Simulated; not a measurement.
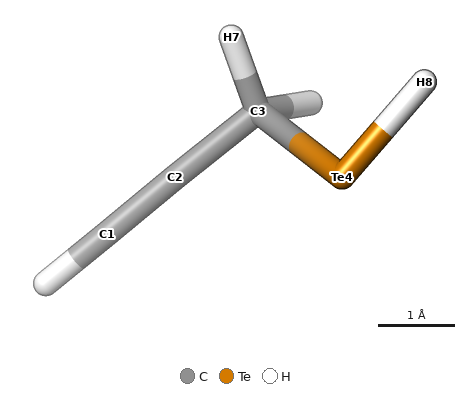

Figure 1. The starting structure (stick view, seen at a tilt; atoms are numbered from 1 in the order of the input). Bond lengths as drawn: C–C 1.20 to 1.44 Å, C–H 1.06 to 1.09 Å, C–Te 2.17 Å and H–Te 1.66 Å.

Molecular dynamics of C3H4Te (part 1 of 2)

The run: molecular dynamics of C3H4Te, SMILES C#CC[TeH]. Method and program: RKS r2SCAN-rvv10/def2-SVP.

The geometry comes from this level: PBE0-D4/def2-TZVP. Figures and captions count atoms from 1; the log counts them from 0 in places.

The input:
```yaml
crystal:
  periodic: [false, false, false]
  atoms:
    - {symbol: C, position_ang: [-0.931171, 1.641936, -1.041532]}
    - {symbol: C, position_ang: [-0.250365, 0.858542, -0.437252]}
    - {symbol: C, position_ang: [0.535841, -0.106699, 0.281721]}
    - {symbol: Te, position_ang: [-0.576647, -1.968807, 0.397187]}
    - {symbol: H, position_ang: [-1.524722, 2.345478, -1.575508]}
    - {symbol: H, position_ang: [1.474693, -0.317263, -0.228757]}
    - {symbol: H, position_ang: [0.734627, 0.219809, 1.301642]}
    - {symbol: H, position_ang: [0.629944, -2.729996, 1.246698]}
basis:
  gaussian: {orbitals: def2-SVP}
hamiltonian: {xc: {name: r2SCAN}, dispersion: rvv10}
md: {timestep: 1 fs, n_steps: 50, ensemble: nve, temperature: 300, initial_velocities: maxwell_boltzmann, seed: 899}
```

Launch command:
```bash
dft run in.yaml --threads 2 --pin off --events-out ev --progress --plain --max-ram 4352MiB
```

The program's output:
```
Functional definition: r2SCAN+rVV10
  name "r2SCAN+rVV10"
  cite "Furness, Kaplan, Ning, Perdew & Sun, J. Phys. Chem. Lett. 11, 8208 (2020) doi:10.1021/acs.jpclett.0c02405"
  cite "Furness, Kaplan, Ning, Perdew & Sun, J. Phys. Chem. Lett. 11, 9248 (2020) doi:10.1021/acs.jpclett.0c03077"
  cite "Vydrov & Van Voorhis, J. Chem. Phys. 133, 244103 (2010) doi:10.1063/1.3521275"
  cite "Sabatini, Gorni & de Gironcoli, Phys. Rev. B 87, 041108(R) (2013) doi:10.1103/PhysRevB.87.041108"
  cite "Ning et al., Phys. Rev. B 106, 075422 (2022) doi:10.1103/PhysRevB.106.075422"
  parent "r2scan"
  parameter k0 = 0.174
  parameter k1 = 0.065
  parameter a1 = 4.9479
  exchange = r2scan_x(k0 = k0, k1 = k1, a1 = a1)
  correlation = r2scan_c + rvv10(11.95, 0.0093)
1026 factors; their error is unknown
mean field evaluation 1: about -10456.8320 eV, gradient 4.8e1 eV
mean field evaluation 2: about -10450.3933 eV, gradient 6.4e1 eV
mean field evaluation 4: about -10463.2133 eV, gradient 9.6e0 eV
mean field evaluation 8: about -10463.4252 eV, gradient 1.5e-1 eV
mean field evaluation 16: about -10463.4252 eV, gradient 1.1e-5 eV
mean field -10463.42523873 eV, -384.5237851589 hartree, gradient 1.1e-5 eV, S^2 0.000000; 0 other end points of the search recorded, 0 dependent functions left out
the calculation of the forces begins
reference -10463.42524745 eV, -384.5237854793 hartree; 23, 23 occupied and 65, 65 virtual orbitals, 1026 factors
md step     0: t =     0.00 fs  T =   300.0 K  F+E_penalty+E_count = -10463.42523873 eV  E_kin = 0.232668 eV  conserved = -10463.19257073 eV  (27 SCF iters)
these checks for a lower state are left out or cut short: starts, cluster_reference, orbital_swaps, neighbouring_geometries, increment
1026 factors; their error is unknown
mean field -10463.40645668 eV, -384.5230949313 hartree, gradient 8.3e-6 eV, S^2 0.000000; 0 other end points of the search recorded, 0 dependent functions left out
the calculation of the forces begins
reference -10463.40646540 eV, -384.5230952520 hartree; 23, 23 occupied and 65, 65 virtual orbitals, 1026 factors
md step     1: t =     1.00 fs  T =   278.4 K  F+E_penalty+E_count = -10463.40645668 eV  E_kin = 0.215881 eV  conserved = -10463.19057610 eV  (32 SCF iters)
[... from here on the SCF iterations and repeated set-up lines of each step are left out, up to the last step ...]
md step     2: t =     2.00 fs  T =   230.0 K  F+E_penalty+E_count = -10463.36605982 eV  E_kin = 0.178398 eV  conserved = -10463.18766148 eV  (30 SCF iters)
md step     3: t =     3.00 fs  T =   205.9 K  F+E_penalty+E_count = -10463.34693851 eV  E_kin = 0.159675 eV  conserved = -10463.18726348 eV  (31 SCF iters)
md step     4: t =     4.00 fs  T =   214.2 K  F+E_penalty+E_count = -10463.35559485 eV  E_kin = 0.166134 eV  conserved = -10463.18946110 eV  (30 SCF iters)
md step     5: t =     5.00 fs  T =   216.3 K  F+E_penalty+E_count = -10463.35941488 eV  E_kin = 0.167750 eV  conserved = -10463.19166511 eV  (31 SCF iters)
md step     6: t =     6.00 fs  T =   178.6 K  F+E_penalty+E_count = -10463.32855370 eV  E_kin = 0.138515 eV  conserved = -10463.19003899 eV  (31 SCF iters)
md step     7: t =     7.00 fs  T =   133.6 K  F+E_penalty+E_count = -10463.28963019 eV  E_kin = 0.103586 eV  conserved = -10463.18604449 eV  (31 SCF iters)
md step     8: t =     8.00 fs  T =   142.1 K  F+E_penalty+E_count = -10463.29746881 eV  E_kin = 0.110198 eV  conserved = -10463.18727124 eV  (31 SCF iters)
md step     9: t =     9.00 fs  T =   185.7 K  F+E_penalty+E_count = -10463.33545749 eV  E_kin = 0.144026 eV  conserved = -10463.19143104 eV  (31 SCF iters)
md step    10: t =    10.00 fs  T =   197.3 K  F+E_penalty+E_count = -10463.34447170 eV  E_kin = 0.152993 eV  conserved = -10463.19147907 eV  (31 SCF iters)
md step    11: t =    11.00 fs  T =   168.9 K  F+E_penalty+E_count = -10463.31967547 eV  E_kin = 0.131011 eV  conserved = -10463.18866431 eV  (31 SCF iters)
md step    12: t =    12.00 fs  T =   147.2 K  F+E_penalty+E_count = -10463.30107027 eV  E_kin = 0.114186 eV  conserved = -10463.18688475 eV  (31 SCF iters)
md step    13: t =    13.00 fs  T =   164.3 K  F+E_penalty+E_count = -10463.31537845 eV  E_kin = 0.127431 eV  conserved = -10463.18794697 eV  (32 SCF iters)
md step    14: t =    14.00 fs  T =   200.3 K  F+E_penalty+E_count = -10463.34628900 eV  E_kin = 0.155323 eV  conserved = -10463.19096614 eV  (32 SCF iters)
md step    15: t =    15.00 fs  T =   204.9 K  F+E_penalty+E_count = -10463.35076589 eV  E_kin = 0.158917 eV  conserved = -10463.19184867 eV  (32 SCF iters)
md step    16: t =    16.00 fs  T =   171.5 K  F+E_penalty+E_count = -10463.32093386 eV  E_kin = 0.133042 eV  conserved = -10463.18789191 eV  (32 SCF iters)
md step    17: t =    17.00 fs  T =   163.3 K  F+E_penalty+E_count = -10463.31292528 eV  E_kin = 0.126649 eV  conserved = -10463.18627603 eV  (27 SCF iters)
md step    18: t =    18.00 fs  T =   202.4 K  F+E_penalty+E_count = -10463.34764326 eV  E_kin = 0.156981 eV  conserved = -10463.19066222 eV  (32 SCF iters)
md step    19: t =    19.00 fs  T =   223.1 K  F+E_penalty+E_count = -10463.36536789 eV  E_kin = 0.173024 eV  conserved = -10463.19234342 eV  (32 SCF iters)
md step    20: t =    20.00 fs  T =   191.4 K  F+E_penalty+E_count = -10463.33793956 eV  E_kin = 0.148446 eV  conserved = -10463.18949385 eV  (32 SCF iters)
md step    21: t =    21.00 fs  T =   150.7 K  F+E_penalty+E_count = -10463.30355747 eV  E_kin = 0.116862 eV  conserved = -10463.18669578 eV  (32 SCF iters)
md step    22: t =    22.00 fs  T =   151.5 K  F+E_penalty+E_count = -10463.30412785 eV  E_kin = 0.117481 eV  conserved = -10463.18664680 eV  (32 SCF iters)
md step    23: t =    23.00 fs  T =   195.2 K  F+E_penalty+E_count = -10463.34064938 eV  E_kin = 0.151400 eV  conserved = -10463.18924982 eV  (32 SCF iters)
md step    24: t =    24.00 fs  T =   234.5 K  F+E_penalty+E_count = -10463.37391075 eV  E_kin = 0.181837 eV  conserved = -10463.19207356 eV  (32 SCF iters)
md step    25: t =    25.00 fs  T =   224.1 K  F+E_penalty+E_count = -10463.36478603 eV  E_kin = 0.173768 eV  conserved = -10463.19101833 eV  (31 SCF iters)
md step    26: t =    26.00 fs  T =   187.8 K  F+E_penalty+E_count = -10463.33232820 eV  E_kin = 0.145617 eV  conserved = -10463.18671075 eV  (32 SCF iters)
md step    27: t =    27.00 fs  T =   191.3 K  F+E_penalty+E_count = -10463.33573863 eV  E_kin = 0.148400 eV  conserved = -10463.18733842 eV  (32 SCF iters)
md step    28: t =    28.00 fs  T =   225.8 K  F+E_penalty+E_count = -10463.36669696 eV  E_kin = 0.175109 eV  conserved = -10463.19158821 eV  (32 SCF iters)
md step    29: t =    29.00 fs  T =   225.5 K  F+E_penalty+E_count = -10463.36640006 eV  E_kin = 0.174876 eV  conserved = -10463.19152408 eV  (31 SCF iters)
md step    30: t =    30.00 fs  T =   185.6 K  F+E_penalty+E_count = -10463.33221014 eV  E_kin = 0.143920 eV  conserved = -10463.18828992 eV  (32 SCF iters)
md step    31: t =    31.00 fs  T =   159.3 K  F+E_penalty+E_count = -10463.31004786 eV  E_kin = 0.123524 eV  conserved = -10463.18652423 eV  (32 SCF iters)
md step    32: t =    32.00 fs  T =   178.2 K  F+E_penalty+E_count = -10463.32632914 eV  E_kin = 0.138169 eV  conserved = -10463.18816045 eV  (31 SCF iters)
md step    33: t =    33.00 fs  T =   212.3 K  F+E_penalty+E_count = -10463.35629032 eV  E_kin = 0.164643 eV  conserved = -10463.19164778 eV  (31 SCF iters)
md step    34: t =    34.00 fs  T =   202.5 K  F+E_penalty+E_count = -10463.34951869 eV  E_kin = 0.157037 eV  conserved = -10463.19248158 eV  (31 SCF iters)
md step    35: t =    35.00 fs  T =   141.4 K  F+E_penalty+E_count = -10463.29792362 eV  E_kin = 0.109695 eV  conserved = -10463.18822888 eV  (28 SCF iters)
md step    36: t =    36.00 fs  T =    99.2 K  F+E_penalty+E_count = -10463.26272430 eV  E_kin = 0.076966 eV  conserved = -10463.18575847 eV  (31 SCF iters)
md step    37: t =    37.00 fs  T =   114.8 K  F+E_penalty+E_count = -10463.27825732 eV  E_kin = 0.089019 eV  conserved = -10463.18923854 eV  (31 SCF iters)
md step    38: t =    38.00 fs  T =   137.1 K  F+E_penalty+E_count = -10463.29768467 eV  E_kin = 0.106303 eV  conserved = -10463.19138164 eV  (31 SCF iters)
md step    39: t =    39.00 fs  T =   125.1 K  F+E_penalty+E_count = -10463.28674463 eV  E_kin = 0.097045 eV  conserved = -10463.18970010 eV  (31 SCF iters)
md step    40: t =    40.00 fs  T =   102.1 K  F+E_penalty+E_count = -10463.26667001 eV  E_kin = 0.079169 eV  conserved = -10463.18750090 eV  (31 SCF iters)
md step    41: t =    41.00 fs  T =   107.0 K  F+E_penalty+E_count = -10463.27014851 eV  E_kin = 0.082955 eV  conserved = -10463.18719395 eV  (31 SCF iters)
md step    42: t =    42.00 fs  T =   144.7 K  F+E_penalty+E_count = -10463.30153470 eV  E_kin = 0.112213 eV  conserved = -10463.18932161 eV  (31 SCF iters)
md step    43: t =    43.00 fs  T =   176.7 K  F+E_penalty+E_count = -10463.32889751 eV  E_kin = 0.137051 eV  conserved = -10463.19184615 eV  (31 SCF iters)
md step    44: t =    44.00 fs  T =   166.2 K  F+E_penalty+E_count = -10463.31913249 eV  E_kin = 0.128921 eV  conserved = -10463.19021196 eV  (30 SCF iters)
md step    45: t =    45.00 fs  T =   146.8 K  F+E_penalty+E_count = -10463.29986495 eV  E_kin = 0.113874 eV  conserved = -10463.18599121 eV  (31 SCF iters)
md step    46: t =    46.00 fs  T =   179.8 K  F+E_penalty+E_count = -10463.32755123 eV  E_kin = 0.139437 eV  conserved = -10463.18811383 eV  (31 SCF iters)
md step    47: t =    47.00 fs  T =   233.9 K  F+E_penalty+E_count = -10463.37386798 eV  E_kin = 0.181402 eV  conserved = -10463.19246570 eV  (31 SCF iters)
md step    48: t =    48.00 fs  T =   238.7 K  F+E_penalty+E_count = -10463.37674989 eV  E_kin = 0.185101 eV  conserved = -10463.19164914 eV  (31 SCF iters)
md step    49: t =    49.00 fs  T =   198.8 K  F+E_penalty+E_count = -10463.34277937 eV  E_kin = 0.154212 eV  conserved = -10463.18856761 eV  (31 SCF iters)
these checks for a lower state are left out or cut short: starts, cluster_reference, orbital_swaps, neighbouring_geometries, increment
1026 factors; their error is unknown
mean field -10463.31623568 eV, -384.5197793707 hartree, gradient 2.6e-5 eV, S^2 0.000000; 0 other end points of the search recorded, 0 dependent functions left out
the calculation of the forces begins
reference -10463.31624449 eV, -384.5197796946 hartree; 23, 23 occupied and 65, 65 virtual orbitals, 1026 factors
1026 factors; their error is unknown
mean field evaluation 416: about -10463.3162 eV, gradient 2.6e-2 eV
mean field -10463.31623568 eV, -384.5197793707 hartree, gradient 2.6e-5 eV, S^2 0.000000; 1 other end points of the search recorded, 0 dependent functions left out
the calculation of the forces begins
reference -10463.31624449 eV, -384.5197796946 hartree; 23, 23 occupied and 65, 65 virtual orbitals, 1026 factors
md step    50: t =    50.00 fs  T =   166.4 K  F+E_penalty+E_count = -10463.31623568 eV  E_kin = 0.129079 eV  conserved = -10463.18715706 eV  (29 SCF iters)
```

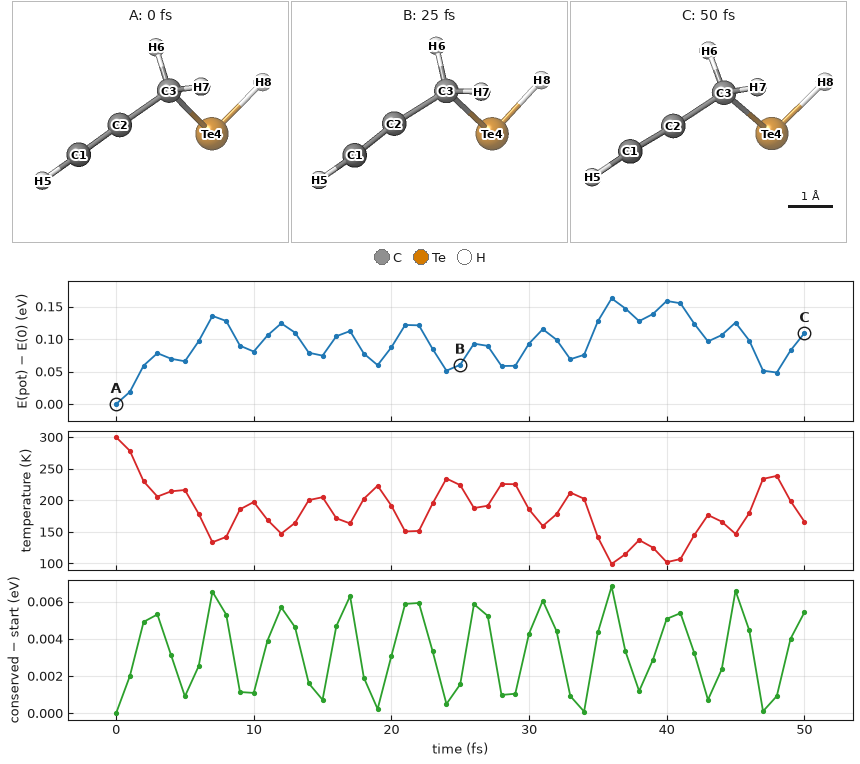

Figure 2. Frames of the molecular dynamics (ball-and-stick, seen at an oblique angle) above the curves, on which the letters mark them. The trajectory kept here has 51 frames over 50 fs. The temperature starts at 300 K, ranges from 99 to 300 K and averages 172 K over the second half. The potential energy ends 0.109 eV above its first value. The conserved quantity stays within 0.0068 eV. After an unweighted best fit of the last frame on the first, the root-mean-square displacement is 0.14 Å.

Timing: the run behind this (8 atoms in its input) needed 3.1 min (wall time) on 2 threads of Arm Neoverse V2. The host was shared, and the program was a development build.
